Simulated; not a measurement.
**CHFSi (triplet): PBE, BLYP, r2SCAN, B97M-V, PBE0, B3LYP over vertical spin and charge gaps, def2-QZVPP**

Aim: run CHFSi (triplet) with these functionals over vertical spin and charge gaps, and hold them against the top wave-function level at the same points.

Method: def2-QZVPP, all electrons in the functionals; program: unnamed code, Gaussian basis.

Plan: PBE, BLYP, r2SCAN, B97M-V, PBE0, B3LYP, at charge 0, triplet; charge 0, singlet; charge 0, quintet; charge 1, doublet; charge 1, quartet.

2 further runs of the same task are left out: 2 set aside as unsound or not needed.

### Step 1. The geometry

The geometry is a PBE0/def2-TZVP stationary point (not a proven minimum).

4 atoms, charge 0, spin multiplicity 3.

Atoms are counted from 1 here; the program's logs count them from 0.

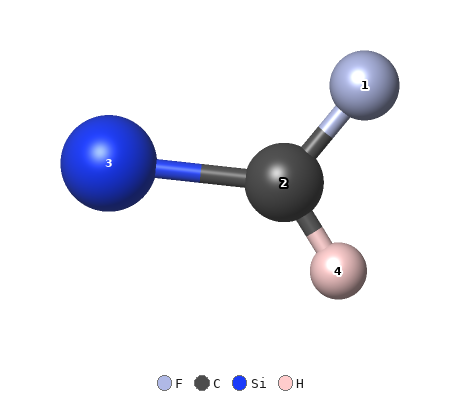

The structure; fluorine light blue, carbon dark grey, silicon blue, hydrogen pink; atoms are numbered from 1 in the order of the file.

No dispersion term is added; B97M-V holds VV10 nonlocal correlation. B3LYP takes the VWN-RPA correlation.

The geometry shown and the zero of energy belong to the point charge 0, triplet. The yardstick, UCCSD(T), and other wave-function levels (R restricted, U unrestricted, valence and pair active spaces) come from earlier runs.

### Step 2. PBE, charge 0, triplet

The input, in.yaml:

```yaml
crystal:
  periodic: [false, false, false]
  atoms:
    - {symbol: F, position_ang: [0.000000, -0.300700, 1.533384]}
    - {symbol: C, position_ang: [0.000000, 0.518965, 0.484561]}
    - {symbol: Si, position_ang: [0.000000, -0.074287, -1.274648]}
    - {symbol: H, position_ang: [0.000000, 1.553738, 0.840684]}
basis:
  gaussian: {orbitals: "def2-QZVPP.json"}
magnetization: {spin_polarized: true, initial_magnetization: 2}
hamiltonian: {xc: {name: PBE}}
output: {orbitals: {seedname: orbitals}}
```

Launch:

```sh
dft run in.yaml --threads 1 --pin off --events-out ev --progress --plain --max-ram 2393MiB
```

The program printed (excerpt; [...] marks lines left out):

```text
Functional definition: PBE
  name "PBE"
  cite "Perdew, Burke & Ernzerhof, Phys. Rev. Lett. 77, 3865 (1996) doi:10.1103/PhysRevLett.77.3865"
  parent pbe
[...]
773 factors; their error is unknown
[...]
mean field -11638.24456220 eV, -427.6975989752 hartree, gradient 4.2e-5 eV, S^2 2.009250; 3 other end points of the search recorded, 0 dependent functions left out
reference -11638.24460180 eV, -427.6976004308 hartree; 16, 14 occupied and 198, 200 virtual orbitals, 773 factors
Total energy: -11638.24460180 eV, -427.6976004308 hartree
```

Run time: 11 s. Hardware: 1 thread of Intel Xeon Platinum 8259CL at 2.50GHz, shared host; peak memory 0.42 GiB.

From the report: ⟨S²⟩ of the determinant 2.009 (pure triplet: 2.00).

### Step 3. PBE, charge 0, singlet

in.yaml, as its differences from that of step 2:

```diff
@@ -9,3 +9,3 @@
   gaussian: {orbitals: "def2-QZVPP.json"}
-magnetization: {spin_polarized: true, initial_magnetization: 2}
+magnetization: {spin_polarized: true, initial_magnetization: 0}
 hamiltonian: {xc: {name: PBE}}
```

Launched as before.

The program printed (excerpt; [...] marks lines left out):

```text
Functional definition: PBE
  name "PBE"
  cite "Perdew, Burke & Ernzerhof, Phys. Rev. Lett. 77, 3865 (1996) doi:10.1103/PhysRevLett.77.3865"
  parent pbe
[...]
773 factors; their error is unknown
[...]
mean field -11638.87445924 eV, -427.7207472647 hartree, gradient 5.2e-6 eV, S^2 0.000000; 9 other end points of the search recorded, 0 dependent functions left out
reference -11638.87449432 eV, -427.7207485537 hartree; 15, 15 occupied and 199, 199 virtual orbitals, 773 factors
Total energy: -11638.87449432 eV, -427.7207485537 hartree
```

It took 28 s on 1 thread of Intel Xeon Platinum 8259CL at 2.50GHz, shared host; peak memory 0.48 GiB.

From the report: ⟨S²⟩ of the determinant 0.000 (pure singlet: 0.00).

From charge 0, triplet: -14.5 kcal/mol.

### Step 4. PBE, charge 0, quintet

in.yaml, as its differences from that of step 3:

```diff
@@ -9,3 +9,3 @@
   gaussian: {orbitals: "def2-QZVPP.json"}
-magnetization: {spin_polarized: true, initial_magnetization: 0}
+magnetization: {spin_polarized: true, initial_magnetization: 4}
 hamiltonian: {xc: {name: PBE}}
```

Launched as before.

The program printed (excerpt; [...] marks lines left out):

```text
Functional definition: PBE
  name "PBE"
  cite "Perdew, Burke & Ernzerhof, Phys. Rev. Lett. 77, 3865 (1996) doi:10.1103/PhysRevLett.77.3865"
  parent pbe
[...]
773 factors; their error is unknown
[...]
mean field -11635.26713827 eV, -427.5881806640 hartree, gradient 2.4e-5 eV, S^2 6.003460; 0 other end points of the search recorded, 0 dependent functions left out
reference -11635.26717930 eV, -427.5881821718 hartree; 17, 13 occupied and 197, 201 virtual orbitals, 773 factors
Total energy: -11635.26717930 eV, -427.5881821718 hartree
```

Run time: 6 s. Hardware: 1 thread of Intel Xeon Platinum 8259CL at 2.50GHz, shared host; peak memory 0.26 GiB.

From the report: ⟨S²⟩ of the determinant 6.003 (pure quintet: 6.00).

From charge 0, triplet: +68.7 kcal/mol.

### Step 5. PBE, charge 1, doublet

in.yaml, as its differences from that of step 4:

```diff
@@ -9,3 +9,4 @@
   gaussian: {orbitals: "def2-QZVPP.json"}
-magnetization: {spin_polarized: true, initial_magnetization: 4}
+total_charge: 1
+magnetization: {spin_polarized: true, initial_magnetization: 1}
 hamiltonian: {xc: {name: PBE}}
```

The command is unchanged.

The program printed (excerpt; [...] marks lines left out):

```text
Functional definition: PBE
  name "PBE"
  cite "Perdew, Burke & Ernzerhof, Phys. Rev. Lett. 77, 3865 (1996) doi:10.1103/PhysRevLett.77.3865"
  parent pbe
[...]
773 factors; their error is unknown
[...]
mean field -11630.56258986 eV, -427.4152916990 hartree, gradient 7.0e-5 eV, S^2 0.753926; 7 other end points of the search recorded, 0 dependent functions left out
reference -11630.56262760 eV, -427.4152930859 hartree; 15, 14 occupied and 199, 200 virtual orbitals, 773 factors
Total energy: -11630.56262760 eV, -427.4152930859 hartree
```

Run time: 23 s. Hardware: 1 thread of Intel Xeon Platinum 8259CL at 2.50GHz, shared host; peak memory 0.42 GiB.

From the report: ⟨S²⟩ of the determinant 0.754 (pure doublet: 0.75).

From charge 0, triplet: +177.2 kcal/mol.

### Step 6. PBE, charge 1, quartet

in.yaml, as its differences from that of step 5:

```diff
@@ -10,3 +10,3 @@
 total_charge: 1
-magnetization: {spin_polarized: true, initial_magnetization: 1}
+magnetization: {spin_polarized: true, initial_magnetization: 3}
 hamiltonian: {xc: {name: PBE}}
```

Launched as before.

The program printed (excerpt; [...] marks lines left out):

```text
Functional definition: PBE
  name "PBE"
  cite "Perdew, Burke & Ernzerhof, Phys. Rev. Lett. 77, 3865 (1996) doi:10.1103/PhysRevLett.77.3865"
  parent pbe
[...]
773 factors; their error is unknown
[...]
mean field -11628.48696507 eV, -427.3390138947 hartree, gradient 3.6e-5 eV, S^2 3.752415; 3 other end points of the search recorded, 0 dependent functions left out
reference -11628.48700957 eV, -427.3390155299 hartree; 16, 13 occupied and 198, 201 virtual orbitals, 773 factors
Total energy: -11628.48700957 eV, -427.3390155299 hartree
```

Wall time 11 s (1 thread of Intel Xeon Platinum 8259CL at 2.50GHz, shared host); peak memory 0.41 GiB.

From the report: ⟨S²⟩ of the determinant 3.752 (pure quartet: 3.75).

From charge 0, triplet: +225.0 kcal/mol.

### Step 7. BLYP, charge 0, triplet

in.yaml, as its differences from that of step 6:

```diff
@@ -9,5 +9,3 @@
   gaussian: {orbitals: "def2-QZVPP.json"}
-total_charge: 1
-magnetization: {spin_polarized: true, initial_magnetization: 3}
-hamiltonian: {xc: {name: PBE}}
-output: {orbitals: {seedname: orbitals}}
+magnetization: {spin_polarized: true, initial_magnetization: 2}
+hamiltonian: {xc: {name: BLYP}}
```

Launched as before.

The program printed (excerpt; [...] marks lines left out):

```text
Functional definition: BLYP
  name "BLYP"
  cite "Becke, Phys. Rev. A 38, 3098 (1988) doi:10.1103/PhysRevA.38.3098"
  cite "Lee, Yang & Parr, Phys. Rev. B 37, 785 (1988) doi:10.1103/PhysRevB.37.785"
[...]
773 factors; their error is unknown
[...]
mean field -11645.77614345 eV, -427.9743794811 hartree, gradient 4.2e-5 eV, S^2 2.006924; 3 other end points of the search recorded, 0 dependent functions left out
reference -11645.77641947 eV, -427.9743896247 hartree; 16, 14 occupied and 198, 200 virtual orbitals, 773 factors
Total energy: -11645.77641947 eV, -427.9743896247 hartree
```

It took 13 s on 1 thread of Intel Xeon Platinum 8259CL at 2.50GHz, shared host; peak memory 0.42 GiB.

From the report: ⟨S²⟩ of the determinant 2.007 (pure triplet: 2.00).

### Step 8. BLYP, charge 0, singlet

in.yaml, as its differences from that of step 7:

```diff
@@ -9,3 +9,3 @@
   gaussian: {orbitals: "def2-QZVPP.json"}
-magnetization: {spin_polarized: true, initial_magnetization: 2}
+magnetization: {spin_polarized: true, initial_magnetization: 0}
 hamiltonian: {xc: {name: BLYP}}
```

Same command.

The program printed (excerpt; [...] marks lines left out):

```text
Functional definition: BLYP
  name "BLYP"
  cite "Becke, Phys. Rev. A 38, 3098 (1988) doi:10.1103/PhysRevA.38.3098"
  cite "Lee, Yang & Parr, Phys. Rev. B 37, 785 (1988) doi:10.1103/PhysRevB.37.785"
[...]
773 factors; their error is unknown
[...]
mean field -11646.50587078 eV, -428.0011964659 hartree, gradient 4.0e-6 eV, S^2 0.000000; 9 other end points of the search recorded, 0 dependent functions left out
reference -11646.50614233 eV, -428.0012064453 hartree; 15, 15 occupied and 199, 199 virtual orbitals, 773 factors
Total energy: -11646.50614233 eV, -428.0012064453 hartree
```

Run time: 22 s. Hardware: 1 thread of Intel Xeon Platinum 8259CL at 2.50GHz, shared host; peak memory 0.43 GiB.

From the report: ⟨S²⟩ of the determinant 0.000 (pure singlet: 0.00).

From charge 0, triplet: -16.8 kcal/mol.

### Step 9. BLYP, charge 0, quintet

in.yaml, as its differences from that of step 8:

```diff
@@ -9,3 +9,3 @@
   gaussian: {orbitals: "def2-QZVPP.json"}
-magnetization: {spin_polarized: true, initial_magnetization: 0}
+magnetization: {spin_polarized: true, initial_magnetization: 4}
 hamiltonian: {xc: {name: BLYP}}
```

The command is unchanged.

The program printed (excerpt; [...] marks lines left out):

```text
Functional definition: BLYP
  name "BLYP"
  cite "Becke, Phys. Rev. A 38, 3098 (1988) doi:10.1103/PhysRevA.38.3098"
  cite "Lee, Yang & Parr, Phys. Rev. B 37, 785 (1988) doi:10.1103/PhysRevB.37.785"
[...]
773 factors; their error is unknown
[...]
mean field -11642.52348921 eV, -427.8548466427 hartree, gradient 2.1e-5 eV, S^2 6.003336; 0 other end points of the search recorded, 0 dependent functions left out
reference -11642.52376621 eV, -427.8548568223 hartree; 17, 13 occupied and 197, 201 virtual orbitals, 773 factors
Total energy: -11642.52376621 eV, -427.8548568223 hartree
```

It took 5.5 s on 1 thread of Intel Xeon Platinum 8259CL at 2.50GHz, shared host; peak memory 0.26 GiB.

From the report: ⟨S²⟩ of the determinant 6.003 (pure quintet: 6.00).

From charge 0, triplet: +75.0 kcal/mol.

### Step 10. BLYP, charge 1, doublet

in.yaml, as its differences from that of step 9:

```diff
@@ -9,3 +9,4 @@
   gaussian: {orbitals: "def2-QZVPP.json"}
-magnetization: {spin_polarized: true, initial_magnetization: 4}
+total_charge: 1
+magnetization: {spin_polarized: true, initial_magnetization: 1}
 hamiltonian: {xc: {name: BLYP}}
```

The command is unchanged.

The program printed (excerpt; [...] marks lines left out):

```text
Functional definition: BLYP
  name "BLYP"
  cite "Becke, Phys. Rev. A 38, 3098 (1988) doi:10.1103/PhysRevA.38.3098"
  cite "Lee, Yang & Parr, Phys. Rev. B 37, 785 (1988) doi:10.1103/PhysRevB.37.785"
[...]
773 factors; their error is unknown
[...]
mean field -11638.32808832 eV, -427.7006685038 hartree, gradient 2.5e-5 eV, S^2 0.753019; 5 other end points of the search recorded, 0 dependent functions left out
reference -11638.32836354 eV, -427.7006786178 hartree; 15, 14 occupied and 199, 200 virtual orbitals, 773 factors
Total energy: -11638.32836354 eV, -427.7006786178 hartree
```

Wall time 29 s (1 thread of Intel Xeon Platinum 8259CL at 2.50GHz, shared host); peak memory 0.42 GiB.

From the report: ⟨S²⟩ of the determinant 0.753 (pure doublet: 0.75).

From charge 0, triplet: +171.8 kcal/mol.

### Step 11. BLYP, charge 1, quartet

in.yaml, as its differences from that of step 10:

```diff
@@ -10,3 +10,3 @@
 total_charge: 1
-magnetization: {spin_polarized: true, initial_magnetization: 1}
+magnetization: {spin_polarized: true, initial_magnetization: 3}
 hamiltonian: {xc: {name: BLYP}}
```

Same command.

The program printed (excerpt; [...] marks lines left out):

```text
Functional definition: BLYP
  name "BLYP"
  cite "Becke, Phys. Rev. A 38, 3098 (1988) doi:10.1103/PhysRevA.38.3098"
  cite "Lee, Yang & Parr, Phys. Rev. B 37, 785 (1988) doi:10.1103/PhysRevB.37.785"
[...]
773 factors; their error is unknown
[...]
mean field -11636.02417604 eV, -427.6160012891 hartree, gradient 1.7e-5 eV, S^2 3.752529; 3 other end points of the search recorded, 0 dependent functions left out
reference -11636.02445720 eV, -427.6160116216 hartree; 16, 13 occupied and 198, 201 virtual orbitals, 773 factors
Total energy: -11636.02445720 eV, -427.6160116216 hartree
```

It took 13 s on 1 thread of Intel Xeon Platinum 8259CL at 2.50GHz, shared host; peak memory 0.41 GiB.

From the report: ⟨S²⟩ of the determinant 3.753 (pure quartet: 3.75).

From charge 0, triplet: +224.9 kcal/mol.

### Step 12. r2SCAN, charge 0, triplet

in.yaml, as its differences from that of step 11:

```diff
@@ -9,4 +9,3 @@
   gaussian: {orbitals: "def2-QZVPP.json"}
-total_charge: 1
-magnetization: {spin_polarized: true, initial_magnetization: 3}
-hamiltonian: {xc: {name: BLYP}}
+magnetization: {spin_polarized: true, initial_magnetization: 2}
+hamiltonian: {xc: {name: r2SCAN}}
```

Same command.

The program printed (excerpt; [...] marks lines left out):

```text
Functional definition: r2SCAN
  name "r2SCAN"
  cite "Furness, Kaplan, Ning, Perdew & Sun, J. Phys. Chem. Lett. 11, 8208 (2020) doi:10.1021/acs.jpclett.0c02405"
  cite "Furness, Kaplan, Ning, Perdew & Sun, J. Phys. Chem. Lett. 11, 9248 (2020) doi:10.1021/acs.jpclett.0c03077"
  parent r2scan
[...]
773 factors; their error is unknown
[...]
mean field -11643.56546743 eV, -427.8931386361 hartree, gradient 1.5e-5 eV, S^2 2.019349; 1 other end points of the search recorded, 0 dependent functions left out
reference -11643.56548334 eV, -427.8931392206 hartree; 16, 14 occupied and 198, 200 virtual orbitals, 773 factors
Total energy: -11643.56548334 eV, -427.8931392206 hartree
```

Wall time 12 s (1 thread of Intel Xeon Platinum 8259CL at 2.50GHz, shared host); peak memory 0.3 GiB.

From the report: ⟨S²⟩ of the determinant 2.019 (pure triplet: 2.00).

### Step 13. r2SCAN, charge 0, singlet

in.yaml, as its differences from that of step 12:

```diff
@@ -9,3 +9,3 @@
   gaussian: {orbitals: "def2-QZVPP.json"}
-magnetization: {spin_polarized: true, initial_magnetization: 2}
+magnetization: {spin_polarized: true, initial_magnetization: 0}
 hamiltonian: {xc: {name: r2SCAN}}
```

The command is unchanged.

The program printed (excerpt; [...] marks lines left out):

```text
Functional definition: r2SCAN
  name "r2SCAN"
  cite "Furness, Kaplan, Ning, Perdew & Sun, J. Phys. Chem. Lett. 11, 8208 (2020) doi:10.1021/acs.jpclett.0c02405"
  cite "Furness, Kaplan, Ning, Perdew & Sun, J. Phys. Chem. Lett. 11, 9248 (2020) doi:10.1021/acs.jpclett.0c03077"
  parent r2scan
[...]
773 factors; their error is unknown
[...]
mean field -11644.02433226 eV, -427.9100016073 hartree, gradient 2.0e-5 eV, S^2 0.199591; 12 other end points of the search recorded, 0 dependent functions left out
reference -11644.02434775 eV, -427.9100021765 hartree; 15, 15 occupied and 199, 199 virtual orbitals, 773 factors
Total energy: -11644.02434775 eV, -427.9100021765 hartree
```

Wall time 51 s (1 thread of Intel Xeon Platinum 8259CL at 2.50GHz, shared host); peak memory 0.53 GiB.

From the report: ⟨S²⟩ of the determinant 0.200 (pure singlet: 0.00).

From charge 0, triplet: -10.6 kcal/mol.

### Step 14. r2SCAN, charge 0, quintet

in.yaml, as its differences from that of step 13:

```diff
@@ -9,3 +9,3 @@
   gaussian: {orbitals: "def2-QZVPP.json"}
-magnetization: {spin_polarized: true, initial_magnetization: 0}
+magnetization: {spin_polarized: true, initial_magnetization: 4}
 hamiltonian: {xc: {name: r2SCAN}}
```

Same command.

The program printed (excerpt; [...] marks lines left out):

```text
Functional definition: r2SCAN
  name "r2SCAN"
  cite "Furness, Kaplan, Ning, Perdew & Sun, J. Phys. Chem. Lett. 11, 8208 (2020) doi:10.1021/acs.jpclett.0c02405"
  cite "Furness, Kaplan, Ning, Perdew & Sun, J. Phys. Chem. Lett. 11, 9248 (2020) doi:10.1021/acs.jpclett.0c03077"
  parent r2scan
[...]
773 factors; their error is unknown
[...]
mean field -11640.85998842 eV, -427.7937141160 hartree, gradient 7.9e-5 eV, S^2 6.007276; 0 other end points of the search recorded, 0 dependent functions left out
reference -11640.86000433 eV, -427.7937147007 hartree; 17, 13 occupied and 197, 201 virtual orbitals, 773 factors
Total energy: -11640.86000433 eV, -427.7937147007 hartree
```

It took 12 s on 1 thread of Intel Xeon Platinum 8259CL at 2.50GHz, shared host; peak memory 0.3 GiB.

From the report: ⟨S²⟩ of the determinant 6.007 (pure quintet: 6.00).

From charge 0, triplet: +62.4 kcal/mol.

### Step 15. r2SCAN, charge 1, doublet

in.yaml, as its differences from that of step 14:

```diff
@@ -9,3 +9,4 @@
   gaussian: {orbitals: "def2-QZVPP.json"}
-magnetization: {spin_polarized: true, initial_magnetization: 4}
+total_charge: 1
+magnetization: {spin_polarized: true, initial_magnetization: 1}
 hamiltonian: {xc: {name: r2SCAN}}
```

Launched as before.

The program printed (excerpt; [...] marks lines left out):

```text
Functional definition: r2SCAN
  name "r2SCAN"
  cite "Furness, Kaplan, Ning, Perdew & Sun, J. Phys. Chem. Lett. 11, 8208 (2020) doi:10.1021/acs.jpclett.0c02405"
  cite "Furness, Kaplan, Ning, Perdew & Sun, J. Phys. Chem. Lett. 11, 9248 (2020) doi:10.1021/acs.jpclett.0c03077"
  parent r2scan
[...]
773 factors; their error is unknown
[...]
mean field -11635.73961589 eV, -427.6055438964 hartree, gradient 2.4e-5 eV, S^2 0.758681; 4 other end points of the search recorded, 0 dependent functions left out
reference -11635.73962965 eV, -427.6055444021 hartree; 15, 14 occupied and 199, 200 virtual orbitals, 773 factors
Total energy: -11635.73962965 eV, -427.6055444021 hartree
```

Run time: 40 s. Hardware: 1 thread of Intel Xeon Platinum 8259CL at 2.50GHz, shared host; peak memory 0.52 GiB.

From the report: ⟨S²⟩ of the determinant 0.759 (pure doublet: 0.75).

From charge 0, triplet: +180.5 kcal/mol.

### Step 16. r2SCAN, charge 1, quartet

in.yaml, as its differences from that of step 15:

```diff
@@ -10,3 +10,3 @@
 total_charge: 1
-magnetization: {spin_polarized: true, initial_magnetization: 1}
+magnetization: {spin_polarized: true, initial_magnetization: 3}
 hamiltonian: {xc: {name: r2SCAN}}
```

Same command.

The program printed (excerpt; [...] marks lines left out):

```text
Functional definition: r2SCAN
  name "r2SCAN"
  cite "Furness, Kaplan, Ning, Perdew & Sun, J. Phys. Chem. Lett. 11, 8208 (2020) doi:10.1021/acs.jpclett.0c02405"
  cite "Furness, Kaplan, Ning, Perdew & Sun, J. Phys. Chem. Lett. 11, 9248 (2020) doi:10.1021/acs.jpclett.0c03077"
  parent r2scan
[...]
773 factors; their error is unknown
[...]
mean field -11633.82427065 eV, -427.5351562570 hartree, gradient 7.1e-5 eV, S^2 3.755362; 3 other end points of the search recorded, 0 dependent functions left out
reference -11633.82428699 eV, -427.5351568575 hartree; 16, 13 occupied and 198, 201 virtual orbitals, 773 factors
Total energy: -11633.82428699 eV, -427.5351568575 hartree
```

Run time: 21 s. Hardware: 1 thread of Intel Xeon Platinum 8259CL at 2.50GHz, shared host; peak memory 0.46 GiB.

From the report: ⟨S²⟩ of the determinant 3.755 (pure quartet: 3.75).

From charge 0, triplet: +224.6 kcal/mol.

### Step 17. B97M-V, charge 0, triplet

in.yaml, as its differences from that of step 16:

```diff
@@ -9,4 +9,3 @@
   gaussian: {orbitals: "def2-QZVPP.json"}
-total_charge: 1
-magnetization: {spin_polarized: true, initial_magnetization: 3}
-hamiltonian: {xc: {name: r2SCAN}}
+magnetization: {spin_polarized: true, initial_magnetization: 2}
+hamiltonian: {xc: {name: B97M-V}}
```

The command is unchanged.

The program printed (excerpt; [...] marks lines left out):

```text
Functional definition: B97M-V
  name "B97M-V"
  cite "Mardirossian & Head-Gordon, J. Chem. Phys. 142, 074111 (2015) doi:10.1063/1.4907719"
  cite "Becke, J. Chem. Phys. 107, 8554 (1997) doi:10.1063/1.475007"
  cite "Vydrov & Van Voorhis, J. Chem. Phys. 133, 244103 (2010) doi:10.1063/1.3521275"
  # Of w^i u^j: cxij and so on, Table III.
[...]
  gx(w, u) = cx00 + cx01*u + cx02*u^2 + (cx10 + cx11*u)*w
[...]
  gos(w, u) = cos00 + cos01*u + cos03*u^3 + cos10*w + cos32*w^3*u^2
[...]
      + integral(e_c_pw_mod_opposite_spin*gos(b97_w_opposite, b97_u_opposite)) + vv10(b, c)
773 factors; their error is unknown
[...]
mean field -11642.95270414 eV, -427.8706200005 hartree, gradient 1.4e-5 eV, S^2 2.010058; 0 other end points of the search recorded, 0 dependent functions left out
reference -11642.95276127 eV, -427.8706221000 hartree; 16, 14 occupied and 198, 200 virtual orbitals, 773 factors
Total energy: -11642.95276127 eV, -427.8706221000 hartree
```

It took 25 s on 1 thread of Intel Xeon Platinum 8259CL at 2.50GHz, shared host; peak memory 0.39 GiB.

From the report: ⟨S²⟩ of the determinant 2.010 (pure triplet: 2.00).

### Step 18. B97M-V, charge 0, singlet

in.yaml, as its differences from that of step 17:

```diff
@@ -9,3 +9,3 @@
   gaussian: {orbitals: "def2-QZVPP.json"}
-magnetization: {spin_polarized: true, initial_magnetization: 2}
+magnetization: {spin_polarized: true, initial_magnetization: 0}
 hamiltonian: {xc: {name: B97M-V}}
```

The command is unchanged.

The program printed (excerpt; [...] marks lines left out):

```text
Functional definition: B97M-V
  name "B97M-V"
  cite "Mardirossian & Head-Gordon, J. Chem. Phys. 142, 074111 (2015) doi:10.1063/1.4907719"
  cite "Becke, J. Chem. Phys. 107, 8554 (1997) doi:10.1063/1.475007"
  cite "Vydrov & Van Voorhis, J. Chem. Phys. 133, 244103 (2010) doi:10.1063/1.3521275"
  # Of w^i u^j: cxij and so on, Table III.
[...]
  gx(w, u) = cx00 + cx01*u + cx02*u^2 + (cx10 + cx11*u)*w
[...]
  gos(w, u) = cos00 + cos01*u + cos03*u^3 + cos10*w + cos32*w^3*u^2
[...]
      + integral(e_c_pw_mod_opposite_spin*gos(b97_w_opposite, b97_u_opposite)) + vv10(b, c)
773 factors; their error is unknown
[...]
mean field -11643.60972031 eV, -427.8947648994 hartree, gradient 2.9e-6 eV, S^2 0.000000; 9 other end points of the search recorded, 0 dependent functions left out
reference -11643.60977105 eV, -427.8947667638 hartree; 15, 15 occupied and 199, 199 virtual orbitals, 773 factors
Total energy: -11643.60977105 eV, -427.8947667638 hartree
```

Run time: 81 s. Hardware: 1 thread of Intel Xeon Platinum 8259CL at 2.50GHz, shared host; peak memory 0.6 GiB.

From the report: ⟨S²⟩ of the determinant 0.000 (pure singlet: 0.00).

From charge 0, triplet: -15.2 kcal/mol.

(Continued in part 2 of 2.)
